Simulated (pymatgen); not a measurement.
# SiO₂ seen with X-rays and with neutrons

SiO₂ in the orthorhombic space group Fddd, a = 4.719 Å, b = 9.433 Å and c = 14.726 Å (computed by DFT). The two patterns below are simulations from the same structure, for Mo Kα radiation (0.7107 Å) and neutrons of 1.225 Å (without magnetic scattering). The axis Q = 4π sin θ/λ doesn’t depend on the wavelength, so lines of the same planes stand at the same place.

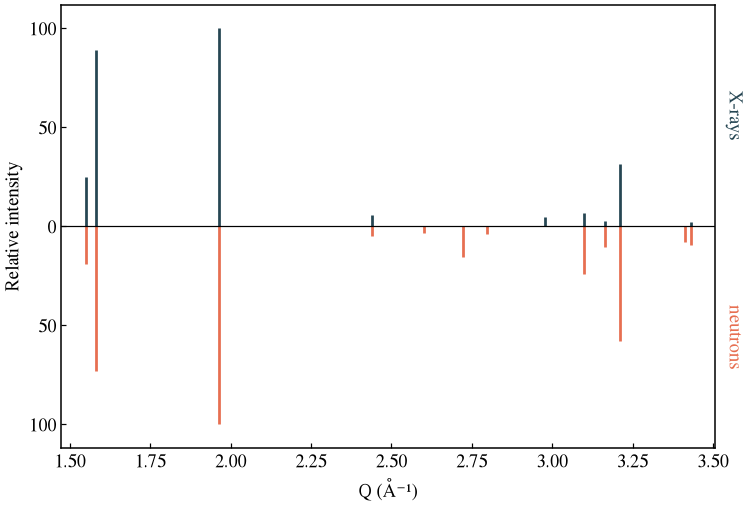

(113), at d = 3.200 Å, is the strongest line with both in the range shown. (135) goes from 32 % with X-rays to 58 % with neutrons. X-rays scatter from electrons, so Si with 14 of them outweighs O with 8, and the atoms' scattering falls off towards high Q. Neutrons scatter from nuclei, without such a fall-off, and with scattering lengths that have nothing to do with the number of electrons: 4.1 fm for Si and 5.8 fm for O. The X-ray pattern was computed with the atoms at rest, the neutron pattern with B factors of 1.5 to 1.7 Å². Both patterns are scaled to their strongest line in the range shown; lines under about 2 % are missing. This is not the usual form of SiO₂, which has the space group P3₁21.

Run times and hardware (pymatgen, SiO2), all on 1 thread of Arm Neoverse N1, shared host:

| run | wall time |
| --- | --- |
| X-ray powder pattern | 2.4 s |
| neutron powder pattern | 2.5 s |
